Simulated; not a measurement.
# LuCuTe2: complex band structure, part 2 of 3

Wanted: the complex bands of LuCuTe2 across its gap.

PBE DFT, plane waves, PAW files (the session's first sound run).

So far, gap on path (eV): step 2 (the bulk crystal and its band edges) 0.308.

### Step 4. Decay over the two-dimensional zone, plane (100), k-mesh 6×4×6

Level of this step: PBE DFT, plane waves, PAW files; complex bands by layer matching along the plane's normal.

The listed points could miss the slowest state, so one energy near mid-gap is solved on a mesh of 18×10.

input.yaml

```yaml
crystal:
  lattice:
    - [4.2182336522, 0.0, 0.0]
    - [0.0, 6.636499, 0.0]
    - [-2.1091168261, 0.0, 3.6530975019]
  atoms:
    - { symbol: Lu, position: [0.0, 0.0, 0.0] }
    - { symbol: Cu, position: [0.0, 0.5, 0.0] }
    - { symbol: Te, position: [0.6666666667, 0.727747, 0.3333333333] }
    - { symbol: Te, position: [0.3333333333, 0.272253, 0.6666666667] }
kpoints:
  mp_grid: { grid: [6, 4, 6] }
scf:
  occupations: { method: fixed }
hamiltonian:
  xc: pbe
output:
  eigenvalues: true
  transmission: { leads: [[0, 0]], kmesh: [18, 10], e_range: [0.15, 0.16], de: 0.05 }
```

On the command line:

```sh
dft run input.yaml --threads 2 --pin off --max-ram 4096MiB --backend cpu --events-out ev --progress --plain --runs-dir out
```

Numbers of over 12 decimals in the logs are rounded to 6 here.

The log of the run:

```text
[...]
Crystal: 4 atoms, lattice volume = 102.266 Å³
Basis set: ecut = 420 eV, 1949 PW (Γ)
Bands: 46, of which v1, the nominal top of the filled ones, is band 38 counted from 1 (37 counted from 0)
Symmetry: 12 space group operations
[...]
k-points: 24 of 144
[...]
SCF iter   1: F=—  HF=-35320.476776 eV  |F-HF|=—  |Δ(HF+E_count)|=         —  Δρ=3.16e-3  dr2=1.63e-2  ethr=1.77e-3  ⟨swp⟩=5.0  Hψ=4165  notcnv=0  defer=109
[...]
SCF iter  10: F=-35320.472260 eV  HF=-35320.472260 eV  |F-HF|=2.71e-9  |Δ(HF+E_count)|=   2.73e-8  Δρ=1.43e-6  dr2=1.46e-9  ethr=4.48e-11  ⟨swp⟩=4.0  Hψ=3444  notcnv=0
SCF 1 converged in 10 iterations: F = -35320.472260 eV  dr2 = 1.46e-9
[...]
transmission: 36 of 360 steps passed
transmission: 72 of 360 steps passed
[...]
transmission: 360 of 360 steps passed
SCF converged after 10 iterations
Free energy (F): -35320.472260 eV
[...]
Internal energy: -35320.472260 eV  (E = F + TS)
E sigma→0 (E₀):  -35320.472260 eV
Fermi energy:    11.987573 eV
[...]
--- Band table (eV; the first three rows and the last of 24) ---
  k-point 0: bands = [... 34 lower, 10.7857, 11.2158, 11.2158, 11.6480, 13.5372, 13.9427, 13.9427, 14.1643, ... 4 higher]
  k-point 1: bands = [... 34 lower, 10.2082, 10.5418, 11.1381, 11.7010, 13.2953, 14.2031, 14.2610, 15.0937, ... 4 higher]
  k-point 2: bands = [... 34 lower, 9.9323, 10.0886, 10.9656, 11.0449, 12.5908, 14.7364, 14.7912, 15.3122, ... 4 higher]
  k-point 23: bands = [... 34 lower, 9.9167, 9.9167, 10.9782, 10.9782, 14.0016, 14.1763, 14.1763, 15.3715, ... 4 higher]
--- Transmission ---
  basis      : 245 plane waves across, 6 finite elements along
  points     : 60, standing for a mesh of 18 x 10
  energies   : 1 from 0.150000 to 0.150000 eV about the Fermi level; the leads are filled to 0.169194 eV, and channels, transmission and decay are at 0.150000 eV
  crystal 0  : Te2Lu1Cu1, at the sites [0, 0], period 3.6531 Å: whole cells are its period
[...]
channels       : 0.000000e0 a spin
    conductance    : none, crystal 0 has no channel at the energies, or these end too early or step too widely for 300 K: set another output.transmission.e_range or a lower de, or, where they end at an eighth of basis.ecutwfc, a higher one
    slowest decay  : 0.0572 /Å at (0.0000, 0.5000)
```

It took 3.7 min on 2 threads of Arm Neoverse N1, shared host; peak memory 0.81 GiB.

Numbers from this step:

```yaml
least_decay_constant_on_the_mesh: 0.0572 Å⁻¹
```

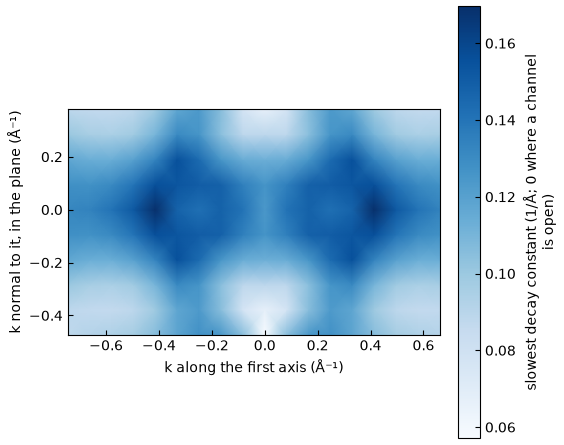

Slowest decay constant (1/Å; 0 where a channel is open) over k1 and k2. At 0.1500 eV from the Fermi level.

The least value on the mesh is 0.0572 Å⁻¹ at +0.15 eV. At that energy the listed points give about 0.0721 Å⁻¹ by interpolation, so they missed the slowest state.

### Step 5. Complex bands, plane (001), k-mesh 6×6×4

The same for the (001) plane, at (0, 0), (0.4818, 0.4818) and (0.5, 0), to see how the decay depends on direction.

input.yaml

```yaml
crystal:
  lattice:
    - [4.2182336522, 0.0, 0.0]
    - [2.1091168261, 3.6530975019, 0.0]
    - [0.0, 0.0, 6.636499]
  atoms:
    - { symbol: Lu, position: [0.0, 0.0, 0.0] }
    - { symbol: Cu, position: [0.0, 0.0, 0.5] }
    - { symbol: Te, position: [0.6666666667, 0.6666666667, 0.272253] }
    - { symbol: Te, position: [0.3333333333, 0.3333333333, 0.727747] }
kpoints:
  mp_grid: { grid: [6, 6, 4] }
scf:
  occupations: { method: fixed }
hamiltonian:
  xc: pbe
output:
  eigenvalues: true
  transmission:
    leads: [[0, 0]]
    kpoints: [[0.0, 0.0], [0.4818, 0.4818], [0.5, 0.0]]
    e_range: [-1.0, 1.31]
    de: 0.05
```

The log of the run:

```text
[...]
Crystal: 4 atoms, lattice volume = 102.266 Å³
Basis set: ecut = 420 eV, 1949 PW (Γ)
Bands: 46, of which v1, the nominal top of the filled ones, is band 38 counted from 1 (37 counted from 0)
Symmetry: 12 space group operations
[...]
k-points: 24 of 144
[...]
SCF iter   1: F=—  HF=-35320.478169 eV  |F-HF|=—  |Δ(HF+E_count)|=         —  Δρ=3.13e-3  dr2=1.61e-2  ethr=1.77e-3  ⟨swp⟩=5.1  Hψ=4061  notcnv=0  defer=110
[...]
SCF iter  10: F=-35320.472260 eV  HF=-35320.472260 eV  |F-HF|=2.65e-9  |Δ(HF+E_count)|=   1.23e-8  Δρ=1.42e-6  dr2=1.88e-9  ethr=3.26e-11  ⟨swp⟩=4.0  Hψ=3014  notcnv=0
SCF 1 converged in 10 iterations: F = -35320.472260 eV  dr2 = 1.88e-9
[...]
transmission: 10 of 30 steps passed
transmission: 20 of 30 steps passed
transmission: 30 of 30 steps passed
SCF converged after 10 iterations
Free energy (F): -35320.472260 eV
[...]
Internal energy: -35320.472260 eV  (E = F + TS)
E sigma→0 (E₀):  -35320.472260 eV
Fermi energy:    11.987583 eV
[...]
--- Band table (eV; the first three rows and the last of 24) ---
  k-point 0: bands = [... 34 lower, 10.7857, 11.2158, 11.2158, 11.6480, 13.5372, 13.9427, 13.9427, 14.1643, ... 4 higher]
  k-point 1: bands = [... 34 lower, 10.2535, 10.4342, 11.6953, 11.6953, 13.3494, 13.7582, 13.7582, 14.7419, ... 4 higher]
  k-point 2: bands = [... 34 lower, 9.8786, 9.8786, 11.9876, 11.9876, 13.1072, 13.5460, 13.5460, 15.1946, ... 4 higher]
  k-point 23: bands = [... 34 lower, 9.9167, 9.9167, 10.9783, 10.9783, 14.0016, 14.1763, 14.1763, 15.3715, ... 4 higher]
--- Transmission ---
  basis      : 139 plane waves across, 10 finite elements along
  points     : 3, as listed
[...]
crystal 0  : Te2Lu1Cu1, at the sites [0, 0], period 6.6365 Å: whole cells are its period
[...]
channels       : 0.000000e0 a spin
[...]
slowest decay  : 0.1010 /Å at (0.0000, 0.0000)
```

Run time: 70 s. Hardware: 2 threads; peak memory 0.46 GiB.

Numbers from this step:

| Quantity | Value |
| --- | --- |
| decay constant at the filling level, zone centre | 0.1011 Å⁻¹ |
| decay constant at the filling level, slowest listed point | 0.101 Å⁻¹ |

K parallel (0, 0); values up to 1.5 1/Å, a degenerate pair printed once or twice; energies at which all values exceed this have no row. The Im kz of the slowest decaying states by energy, zero at the highest filled level on the SCF mesh:

```tsv
energy (eV)	decay 1 (Å⁻¹)	decay 2 (Å⁻¹)	decay 3 (Å⁻¹)	decay 4 (Å⁻¹)
-1.0000	0.0687	0.438	0.788	1.13
-0.7500	0.436	0.811	1.11	-
-0.5000	0.427	0.843	1.09	-
-0.2500	0.0481	0.411	0.904	1.07
0.0000	0.00313	0.0878	0.389	1.05
0.2500	0.108	0.189	0.358	0.937
0.5000	0.118	0.242	0.315	0.781
0.7500	0.122	0.254	0.261	0.690
1.0000	0.118	0.152	0.252	0.623
1.2500	0.105	0.213	0.568	1.05
```

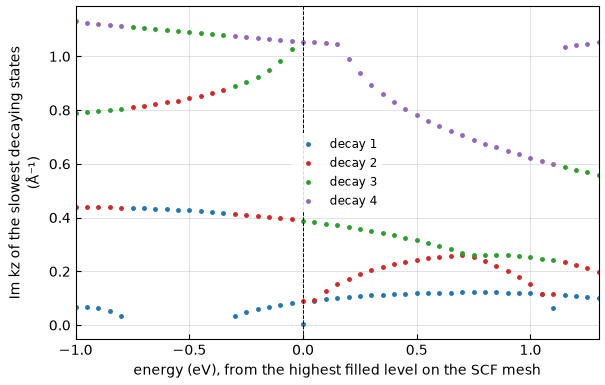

Im kz of the slowest decaying states against energy.

K parallel (0, 0). Re kz of states that move upwards against energy, zero at the highest filled level on the SCF mesh:

```tsv
energy (eV)	channel 1 (Å⁻¹)	channel 2 (Å⁻¹)	channel 3 (Å⁻¹)
-1.000	-0.154	-	-
-0.800	-0.123	-	-
-0.600	-0.0889	0.107	0.107
-0.400	-0.0409	0.189	0.189
-0.200	0.282	0.282	-
0.000	-	-	-
0.200	-	-	-
0.400	-	-	-
0.600	-	-	-
0.800	-	-	-
1.000	-	-	-
1.200	-0.343	-	-
```

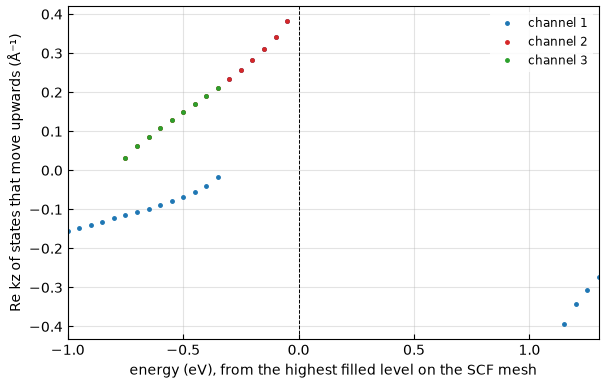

Re kz of states that move upwards, plotted against energy.

K parallel (0.4818, 0.4818); values up to 1.5 1/Å, a degenerate pair printed once or twice; energies at which all values exceed this have no row. Table of Im kz of the slowest decaying states by energy, zero at the highest filled level on the SCF mesh:

```tsv
energy (eV)	decay 1 (Å⁻¹)	decay 2 (Å⁻¹)	decay 3 (Å⁻¹)	decay 4 (Å⁻¹)
-1.0000	0.0513	0.370	0.461	0.949
-0.7500	0.325	0.506	0.962	1.19
-0.5000	0.0535	0.0968	0.275	0.545
-0.2500	0.149	0.217	0.223	0.590
0.0000	0.153	0.182	0.279	0.655
0.2500	0.0982	0.103	0.313	0.661
0.5000	0.121	0.184	0.334	0.434
0.7500	0.150	0.316	0.341	0.346
1.0000	0.157	0.300	0.325	0.351
1.2500	0.147	0.270	0.299	0.350
```

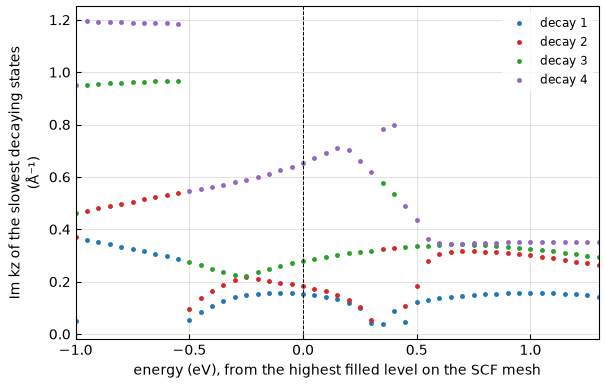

Im kz of the slowest decaying states, plotted against energy.

K parallel (0.5, 0); values up to 1.5 1/Å, a degenerate pair printed once or twice; energies at which all values exceed this have no row. The Im kz of the slowest decaying states by energy, zero at the highest filled level on the SCF mesh:

```tsv
energy (eV)	decay 1 (Å⁻¹)	decay 2 (Å⁻¹)	decay 3 (Å⁻¹)	decay 4 (Å⁻¹)
-1.0000	0.0514	0.373	0.459	0.949
-0.7500	0.325	0.505	0.962	1.19
-0.5000	0.0574	0.0964	0.273	0.544
-0.2500	0.183	0.222	0.590	0.974
0.0000	0.168	0.279	0.656	0.854
0.2500	0.0998	0.313	0.657	0.749
0.5000	0.123	0.191	0.334	0.427
0.7500	0.151	0.327	0.346	0.852
1.0000	0.158	0.311	0.351	0.865
1.2500	0.150	0.283	0.350	0.866
```

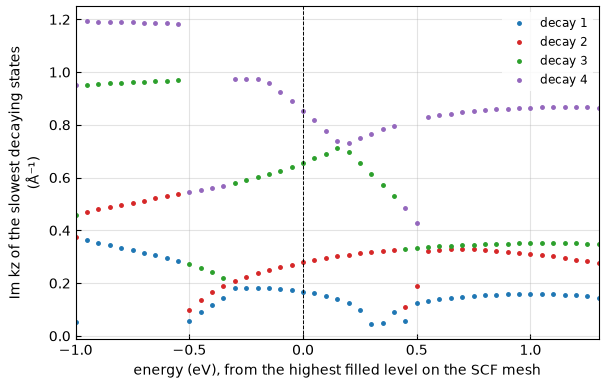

Im kz of the slowest decaying states against energy.

At the listed wavevectors the last open channel is at -0.05 eV and the next at +0.35 eV on the grid. At +0.15 eV, the grid energy nearest the filling level (the middle of the gap on the SCF mesh), the slowest state at the listed wavevectors decays with κ = 0.101 Å⁻¹, its amplitude falling by e over 9.9 Å; the first such run, plane (100), gave 0.071 Å⁻¹.

### Step 6. Decay over the two-dimensional zone, plane (001), k-mesh 6×6×4

The listed points could miss the slowest state, so one energy near mid-gap is solved on a mesh of 18×18.

input.yaml: that of step 5 with these lines changed.

```diff
@@ -18,6 +18,2 @@
   eigenvalues: true
-  transmission:
-    leads: [[0, 0]]
-    kpoints: [[0.0, 0.0], [0.4818, 0.4818], [0.5, 0.0]]
-    e_range: [-1.0, 1.31]
-    de: 0.05
+  transmission: { leads: [[0, 0]], kmesh: [18, 18], e_range: [0.15, 0.16], de: 0.05 }
```

The log of the run:

```text
[...]
Crystal: 4 atoms, lattice volume = 102.266 Å³
Basis set: ecut = 420 eV, 1949 PW (Γ)
Bands: 46, of which v1, the nominal top of the filled ones, is band 38 counted from 1 (37 counted from 0)
Symmetry: 12 space group operations
[...]
k-points: 24 of 144
[...]
SCF iter   1: F=—  HF=-35320.478169 eV  |F-HF|=—  |Δ(HF+E_count)|=         —  Δρ=3.13e-3  dr2=1.61e-2  ethr=1.77e-3  ⟨swp⟩=5.1  Hψ=4061  notcnv=0  defer=110
[...]
SCF iter  10: F=-35320.472260 eV  HF=-35320.472260 eV  |F-HF|=2.65e-9  |Δ(HF+E_count)|=   1.23e-8  Δρ=1.42e-6  dr2=1.88e-9  ethr=3.26e-11  ⟨swp⟩=4.0  Hψ=3014  notcnv=0
SCF 1 converged in 10 iterations: F = -35320.472260 eV  dr2 = 1.88e-9
[...]
transmission: 60 of 370 steps passed
transmission: 90 of 370 steps passed
[...]
transmission: 370 of 370 steps passed
SCF converged after 10 iterations
Free energy (F): -35320.472260 eV
[...]
Internal energy: -35320.472260 eV  (E = F + TS)
E sigma→0 (E₀):  -35320.472260 eV
Fermi energy:    11.987583 eV
[...]
--- Band table (eV; the first three rows and the last of 24) ---
  k-point 0: bands = [... 34 lower, 10.7857, 11.2158, 11.2158, 11.6480, 13.5372, 13.9427, 13.9427, 14.1643, ... 4 higher]
  k-point 1: bands = [... 34 lower, 10.2535, 10.4342, 11.6953, 11.6953, 13.3494, 13.7582, 13.7582, 14.7419, ... 4 higher]
  k-point 2: bands = [... 34 lower, 9.8786, 9.8786, 11.9876, 11.9876, 13.1072, 13.5460, 13.5460, 15.1946, ... 4 higher]
  k-point 23: bands = [... 34 lower, 9.9167, 9.9167, 10.9783, 10.9783, 14.0016, 14.1763, 14.1763, 15.3715, ... 4 higher]
--- Transmission ---
  basis      : 139 plane waves across, 10 finite elements along
  points     : 37, standing for a mesh of 18 x 18
[...]
crystal 0  : Te2Lu1Cu1, at the sites [0, 0], period 6.6365 Å: whole cells are its period
[...]
channels       : 0.000000e0 a spin
[...]
slowest decay  : 0.1010 /Å at (0.0000, 0.0000)
```

The job ended after 50 s (2 threads; peak memory 0.53 GiB).

Numbers from this step:

```yaml
least_decay_constant_on_the_mesh: 0.101 Å⁻¹
```

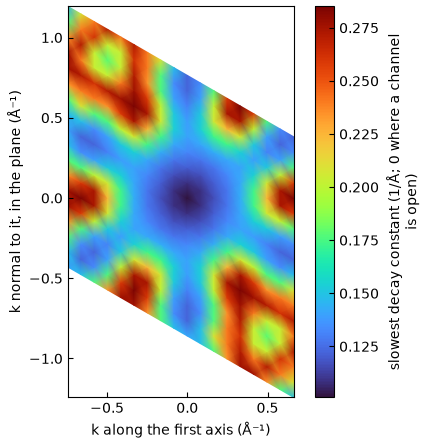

Slowest decay constant (1/Å; 0 where a channel is open) over k1 and k2. At 0.1500 eV from the Fermi level.

The least value on the mesh is 0.101 Å⁻¹ at +0.15 eV. At that energy the listed points give about 0.101 Å⁻¹ by interpolation, so the mesh holds no clearly slower state.

### Step 7. Band edges at another level, cutoff 1360.57 eV

This step: PBE DFT, plane waves, norm-conserving files.

The edges again with norm-conserving files, at the same atoms. Against that run the cutoff is 1361 eV against 420.

input.yaml

```yaml
crystal:
  lattice:
    - [4.2182336522, 0.0, 0.0]
    - [-2.1091168261, 3.6530975019, 0.0]
    - [0.0, 0.0, 6.636499]
  atoms:
    - { symbol: Lu, position: [0.0, 0.0, 0.0] }
    - { symbol: Cu, position: [0.0, 0.0, 0.5] }
    - { symbol: Te, position: [0.3333333333, 0.6666666667, 0.272253] }
    - { symbol: Te, position: [0.6666666667, 0.3333333333, 0.727747] }
kpoints:
  mp_grid: { grid: [6, 6, 4] }
  band_path: { path: [VBM, CBM], npoints: 30 }
scf:
  occupations: { method: fixed }
hamiltonian:
  xc: pbe
  pseudopotentials: { kind: nc }
output:
  eigenvalues: true
```

The log of the run:

```text
[...]
Crystal: 4 atoms, lattice volume = 102.266 Å³
Basis set: ecut = 1360.569312 eV, 11679 PW (Γ)
Bands: 46, of which v1, the nominal top of the filled ones, is band 38 counted from 1 (37 counted from 0)
Symmetry: 12 space group operations
[...]
k-points: 24 of 144
[...]
SCF iter   1: F=—  HF=-17813.258392 eV  |F-HF|=—  |Δ(HF+E_count)|=         —  Δρ=4.77e-1  dr2=4.47e2  ethr=3.10e-3  ⟨swp⟩=6.2  Hψ=4610  notcnv=0  defer=119
[...]
SCF iter  12: F=-17800.853031 eV  HF=-17800.853031 eV  |F-HF|=6.95e-9  |Δ(HF+E_count)|=   2.52e-6  Δρ=6.18e-6  dr2=2.26e-8  ethr=1.32e-10  ⟨swp⟩=20.6  Hψ=9283  notcnv=0
SCF 1 converged in 12 iterations: F = -17800.853031 eV  dr2 = 2.26e-8
NSCF: frozen V_eff on 34 k-points
[...]
SCF converged after 12 iterations
Free energy (F): -17800.853031 eV
[...]
Internal energy: -17800.853031 eV  (E = F + TS)
E sigma→0 (E₀):  -17800.853031 eV
Fermi energy:    12.376953 eV
[...]
--- Band table (eV; the first three rows and the last of 24) ---
  k-point 0: bands = [... 34 lower, 11.1738, 11.6123, 11.6123, 12.0441, 13.9286, 14.3326, 14.3326, 14.5554, ... 4 higher]
  k-point 1: bands = [... 34 lower, 10.6468, 10.8276, 12.0865, 12.0865, 13.7391, 14.1489, 14.1489, 15.1365, ... 4 higher]
  k-point 2: bands = [... 34 lower, 10.2741, 10.2741, 12.3770, 12.3770, 13.4983, 13.9376, 13.9376, 15.5888, ... 4 higher]
  k-point 23: bands = [... 34 lower, 10.2974, 10.2974, 11.3668, 11.3668, 14.3926, 14.5676, 14.5676, 15.7731, ... 4 higher]
```

It took 3.9 min on 2 threads; peak memory 0.83 GiB; 6.6 min of CPU time.

This step gave:

```yaml
free_energy: -17800.8530 eV
fermi_energy: 12.38 eV
gap_on_the_k_mesh: 0.3416 eV
gap_on_path: 0.3107 eV, by band count; negative where bands overlap
direct_gap_on_path: 0.9417 eV
edge_places_on_path: 0, 0.8381 1/A along the path
```

Electronic bands along the path, in eV, zero at the Fermi level (highest filled level under fixed occupations); v1 is the highest filled band, c1 the lowest empty one:

```tsv
point	v4	v3	v2	v1	c1	c2	c3	c4
VBM	-2.10	-2.10	0.00	0.00	1.12	1.56	1.56	3.21
CBM	-2.17	-2.15	-0.81	-0.63	0.31	1.64	3.00	3.36
```

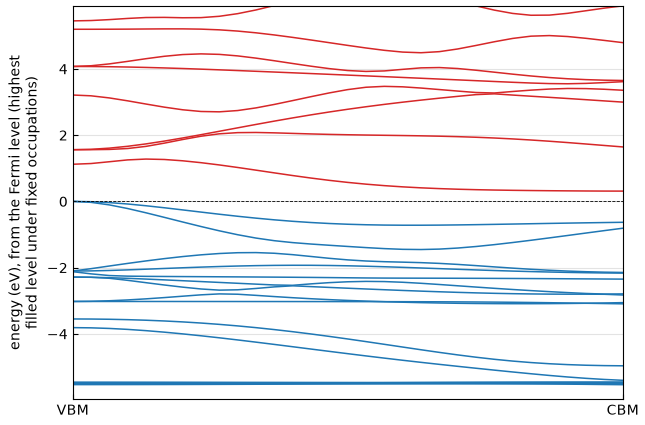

Electronic bands along the path; lines of filled and empty bands in two colours.

The searched edges give 0.311 eV, under the 0.342 eV of the mesh, which misses an edge.

### Step 8. Complex bands at another level

This step: PBE DFT, plane waves, norm-conserving files; complex bands by layer matching along the plane's normal.

The complex bands at that level, over its own gap, at (0, 0) and (0, -0.3672).

input.yaml

```yaml
crystal:
  lattice:
    - [4.2182336522, 0.0, 0.0]
    - [0.0, 6.636499, 0.0]
    - [-2.1091168261, 0.0, 3.6530975019]
  atoms:
    - { symbol: Lu, position: [0.0, 0.0, 0.0] }
    - { symbol: Cu, position: [0.0, 0.5, 0.0] }
    - { symbol: Te, position: [0.6666666667, 0.727747, 0.3333333333] }
    - { symbol: Te, position: [0.3333333333, 0.272253, 0.6666666667] }
kpoints:
  mp_grid: { grid: [6, 4, 6] }
scf:
  occupations: { method: fixed }
hamiltonian:
  xc: pbe
  pseudopotentials: { kind: nc }
output:
  eigenvalues: true
  transmission:
    leads: [[0, 0]]
    kpoints: [[0.0, 0.0], [0.0, -0.3672]]
    e_range: [-1.0, 1.31]
    de: 0.06
```

The log of the run:

```text
Engine: dft, aarch64-unknown-linux-gnu
Pseudopotentials: kind: nc
Pseudopotential: Lu, nc, valence charge 25, recommended cutoff 1360.569312 eV (normal), Lu.nc.paw (PseudoDojo's, or run here from an input of PseudoDojo's: the run reads no file of this project's for it)
Pseudopotential: Cu, nc, valence charge 19, recommended cutoff 1251.723767 eV (normal), Cu.nc.paw
Pseudopotential: Te, nc, valence charge 16, recommended cutoff 1120 eV (normal), Te.nc.paw
Functional definition: PBE
  parameter kappa = 0.804
  parameter beta = 0.066725
  exchange = pbe_x(kappa = kappa, mu = beta*pi^2/3)
  correlation = pbe_c(beta = beta)
Error: memory limit exceeded: the `transmission` phase of `transmission` needs 4.08 GiB against the run's memory maximum of 4.00 GiB; largest carriers: transmission 3.74 GiB, unmodelled-tail allowance 0.30 GiB, source scf tables 0.04 GiB, source scf state 0.00 GiB; the layers of output.transmission grow with the square of the cell's cross-section: a lower cutoff or a narrower output.transmission.e_range takes less, and so, most of all in a narrow cell, does a wider de; where no e_range is typed, a fill by count is planned with a gap of 40 thermal energies
with nothing else changed it takes a maximum of at least 4.09 GiB, with nothing to spare, and 4.50 GiB leaves up to a tenth: --max-ram 4.50GiB where that set the maximum, else more of the term that did, and with no share typed, where 4.50 GiB is over 0.88 of the host's memory or its container's limit, a share of 0.88 or more that holds the maximum too (--max-ram-frac F), where one does; The budget is ten elevenths of [...]
`transmission` follows the SCF: where the deck gives it k-points, a mesh or a band count of its own, those are what to reduce (not on a resume, whose deck is fixed)
```

Elapsed: 0.46 s, on 2 threads; peak memory 0.17 GiB.

The input was rejected at the start.

The program's message: “Error: memory limit exceeded: the `transmission` phase of `transmission` needs 4.08 GiB against the run's memory maximum of 4.00 GiB; largest carriers: transmission 3.74 GiB, unmodelled-tail allowance …”

[end of part 2 of 3]

[Logs are printed without paths, hosts, clocks, repeated set-up lines and the standing remarks that a program may print on its own settings, such as how far it seeks lower states.]

[Hosts, paths, dates, database ids (printed as entryN), source tags and the programs' standing remarks are cut or masked in the printed files.]
